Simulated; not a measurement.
## Geometry relaxation of SiH₄

System: SiH₄.
Method: RKS PBE0-D4/def2-TZVP.

Figures and captions count atoms from 1; the log counts them from 0 in places.

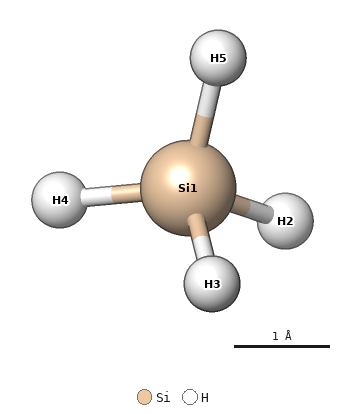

Fig. 1: The starting structure (ball-and-stick view, seen at a tilt; atoms are numbered from 1 in the order of the input).

Input file:
```yaml
crystal:
  periodic: [false, false, false]
  atoms:
    - {symbol: Si, position_ang: [1.477701, 0.170933, -0.902362]}
    - {symbol: H, position_ang: [0.654161, 0.277432, 0.369535]}
    - {symbol: H, position_ang: [2.735940, 0.869240, -0.554567]}
    - {symbol: H, position_ang: [0.752397, 0.846289, -1.995565]}
    - {symbol: H, position_ang: [1.691171, -1.269735, -1.145906]}
basis:
  gaussian: {orbitals: def2-TZVP}
hamiltonian: {xc: pbe0, dispersion: d4}
relax: {f_tol: 0.005, max_steps: 200}
```

Run as:
```bash
dft run in.yaml --threads 8 --pin off --events-out ev --progress --plain --max-ram 19148MiB
```

Output:
```
Functional definition: PBE0
  name "PBE0"
  cite "Adamo & Barone, J. Chem. Phys. 110, 6158 (1999) doi:10.1063/1.478522"
  cite "Perdew, Burke & Ernzerhof, Phys. Rev. Lett. 77, 3865 (1996) doi:10.1103/PhysRevLett.77.3865"
  parent pbe
  parameter a = 0.25
  parameter kappa = 0.804
  parameter beta = 0.06672455060314922
  exchange = (1 - a)*pbe_x(kappa = kappa, mu = beta*pi^2/3) + a*exact_x
  correlation = pbe_c(beta = beta)
444 factors; their error is unknown
mean field evaluation 1: about -7938.7394 eV, gradient 8.5e0 eV
mean field evaluation 2: about -7938.9621 eV, gradient 3.9e0 eV
mean field evaluation 4: about -7939.0075 eV, gradient 8.6e-2 eV
mean field evaluation 8: about -7939.0408 eV, gradient 2.2e-3 eV
mean field -7939.04083577 eV, -291.7543694392 hartree, gradient 2.9e-5 eV, S^2 0.000000; 0 other end points of the search recorded, 0 dependent functions left out
the calculation of the forces begins
reference -7939.04086226 eV, -291.7543704129 hartree; 9, 9 occupied and 52, 52 virtual orbitals, 444 factors
relax step   1: F+E_penalty+E_count = -7939.07543376 eV  Δ(F+E_penalty+E_count) = +0.000e0 eV  max|allowed force component| = 1.165e0 eV/Å  Δτ_max = 0.0000 Å  (18 SCF iters, accepted)
these checks for a lower state are left out or cut short: starts, cluster_reference, orbital_swaps, neighbouring_geometries, increment
444 factors; their error is unknown
mean field evaluation 16: about -7939.0812 eV, gradient 4.7e-5 eV
mean field -7939.08123550 eV, -291.7558541023 hartree, gradient 4.7e-5 eV, S^2 0.000000; 0 other end points of the search recorded, 0 dependent functions left out
the calculation of the forces begins
reference -7939.08126190 eV, -291.7558550721 hartree; 9, 9 occupied and 52, 52 virtual orbitals, 444 factors
relax step   2: F+E_penalty+E_count = -7939.11582355 eV  Δ(F+E_penalty+E_count) = -4.039e-2 eV  max|allowed force component| = 1.741e-1 eV/Å  Δτ_max = 0.0718 Å  (19 SCF iters, accepted)
these checks for a lower state are left out or cut short: starts, cluster_reference, orbital_swaps, neighbouring_geometries, increment
444 factors; their error is unknown
mean field -7939.08199275 eV, -291.7558819305 hartree, gradient 3.0e-5 eV, S^2 0.000000; 0 other end points of the search recorded, 0 dependent functions left out
the calculation of the forces begins
reference -7939.08201910 eV, -291.7558828987 hartree; 9, 9 occupied and 52, 52 virtual orbitals, 444 factors
relax step   3: F+E_penalty+E_count = -7939.11656100 eV  Δ(F+E_penalty+E_count) = -7.375e-4 eV  max|allowed force component| = 1.705e-1 eV/Å  Δτ_max = 0.0337 Å  (20 SCF iters, accepted)
these checks for a lower state are left out or cut short: starts, cluster_reference, orbital_swaps, neighbouring_geometries, increment
444 factors; their error is unknown
mean field -7939.08539298 eV, -291.7560068866 hartree, gradient 2.8e-5 eV, S^2 0.000000; 0 other end points of the search recorded, 0 dependent functions left out
the calculation of the forces begins
reference -7939.08541936 eV, -291.7560078562 hartree; 9, 9 occupied and 52, 52 virtual orbitals, 444 factors
relax step   4: F+E_penalty+E_count = -7939.11997406 eV  Δ(F+E_penalty+E_count) = -3.413e-3 eV  max|allowed force component| = 4.834e-3 eV/Å  Δτ_max = 0.0098 Å  (20 SCF iters, accepted)
444 factors; their error is unknown
mean field evaluation 32: about -7939.0517 eV, gradient 7.9e-2 eV
```

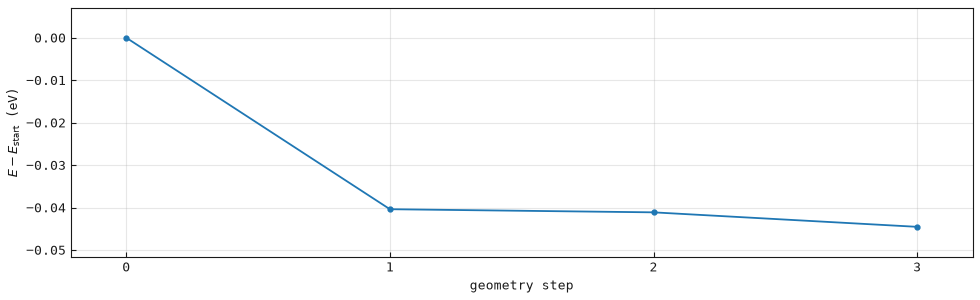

Fig. 2: Progress of the relaxation, step by step (the first geometry is step 0 here and step 1 in the log).

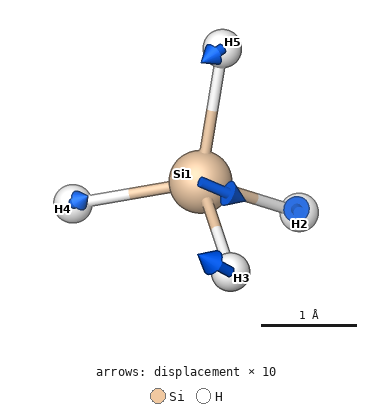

Fig. 3: The starting structure with the displacements as blue arrows, magnified 10 times (ball-and-stick view, seen at a tilt). The two geometries are laid on each other by the best rigid fit. The energy falls by 0.045 eV in 3 geometry steps. The largest force component goes from 1.2 to 0.0048 eV/Å. The largest move after the best rigid fit is that of Si1, 0.059 Å. By element the largest moves are Si 0.059 Å, H 0.052 Å. Among the contacts that change: Si1–H2 1.519 → 1.484 Å, Si1–H3 1.480 → 1.485 Å. Among the angles that change: H2–Si1–H3 103.4° → 109.5°, H4–Si1–H5 113.3° → 109.5°, H2–Si1–H5 106.6° → 109.5°. (Atoms are counted from 1 in the order of the input.)

```
mean field -7939.08539298 eV, -291.7560068866 hartree, gradient 2.8e-5 eV, S^2 0.000000; 1 other end points of the search recorded, 0 dependent functions left out
the calculation of the forces begins
reference -7939.08541936 eV, -291.7560078562 hartree; 9, 9 occupied and 52, 52 virtual orbitals, 444 factors
Total energy: -7939.12000045 eV, -291.7572786876 hartree
Atom 0 at     1.462317     0.178852    -0.845667 Å, force     0.001015    -0.000067    -0.001231 eV/Å
Atom 1 at     0.613596     0.275486     0.368419 Å, force    -0.001314     0.000621     0.004834 eV/Å
Atom 2 at     2.759085     0.858381    -0.599408 Å, force     0.001814     0.001691     0.001744 eV/Å
Atom 3 at     0.770515     0.831381    -1.985540 Å, force    -0.001787     0.001678    -0.004217 eV/Å
Atom 4 at     1.705857    -1.249941    -1.166669 Å, force     0.000273    -0.003923    -0.001131 eV/Å
Dipole moment:     0.000038     0.000020     0.000110 e Å
```

Trajectory as extended XYZ (Å, eV, eV/Å), 4 frames, from step=1 to step=4:
```
5
Properties=species:S:1:pos:R:3:forces:R:3 step=1 energy=-7939.07543
Si    1.4777    0.1709   -0.9024   -0.4343   0.1512   1.1652
H     0.6542    0.2774    0.3695    0.1346  -0.0558  -0.5021
H     2.7359    0.8692   -0.5546    0.1759  -0.0174  -0.2583
H     0.7524    0.8463   -1.9956    0.0252  -0.0052  -0.1905
H     1.6912   -1.2697   -1.1459    0.0985  -0.0728  -0.2143
5
Properties=species:S:1:pos:R:3:forces:R:3 step=2 energy=-7939.11582
Si    1.4601    0.1803   -0.8364    0.0118   0.0113   0.0633
H     0.5914    0.2746    0.3789    0.1741  -0.0047  -0.1567
H     2.7702    0.8556   -0.6162   -0.1130  -0.0226   0.0680
H     0.7777    0.8276   -1.9823   -0.0456   0.0313  -0.0176
H     1.7120   -1.2439   -1.1729   -0.0272  -0.0153   0.0430
5
Properties=species:S:1:pos:R:3:forces:R:3 step=3 energy=-7939.11656
Si    1.4622    0.1788   -0.8459   -0.0008  -0.0012  -0.0068
H     0.6199    0.2751    0.3611   -0.1078   0.0113   0.1505
H     2.7503    0.8541   -0.6002    0.1613   0.0842   0.0287
H     0.7747    0.8274   -1.9790   -0.0813   0.0762  -0.1335
H     1.7043   -1.2412   -1.1648    0.0286  -0.1705  -0.0389
5
Properties=species:S:1:pos:R:3:forces:R:3 step=4 energy=-7939.11997
Si    1.4623    0.1789   -0.8457    0.0010  -0.0001  -0.0012
H     0.6136    0.2755    0.3684   -0.0013   0.0006   0.0048
H     2.7591    0.8584   -0.5994    0.0018   0.0017   0.0017
H     0.7705    0.8314   -1.9855   -0.0018   0.0017  -0.0042
H     1.7059   -1.2499   -1.1667    0.0003  -0.0039  -0.0011
```

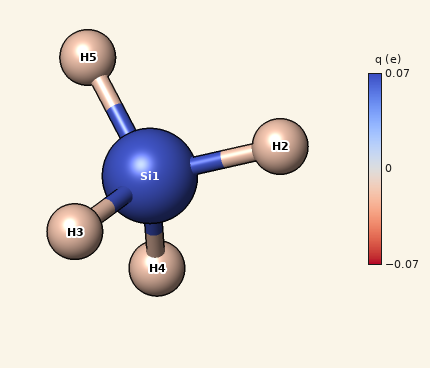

Fig. 4: Mulliken charges, as the colour of each atom (ball-and-stick view, seen at a tilt; atoms are numbered from 1 in the order of the input; Mulliken charges depend strongly on the basis). By element: Si +0.07 and H −0.02 e.

Key numbers:

```csv
quantity,value
outcome,converged
total energy,−7939.1200 eV
mean-field energy,−7939.0854 eV
dispersion energy,−0.0346 eV
SCF solution under orbital rotations,stable
largest force (length of the vector) at the end,0.005 eV/Å
dipole moment,0.00 D
hardware,"8 threads of Intel Xeon, 31 GiB of memory available, shared host"
wall time,0.55 s (CPU time 2.2 s)
peak memory,0.53 GiB
```
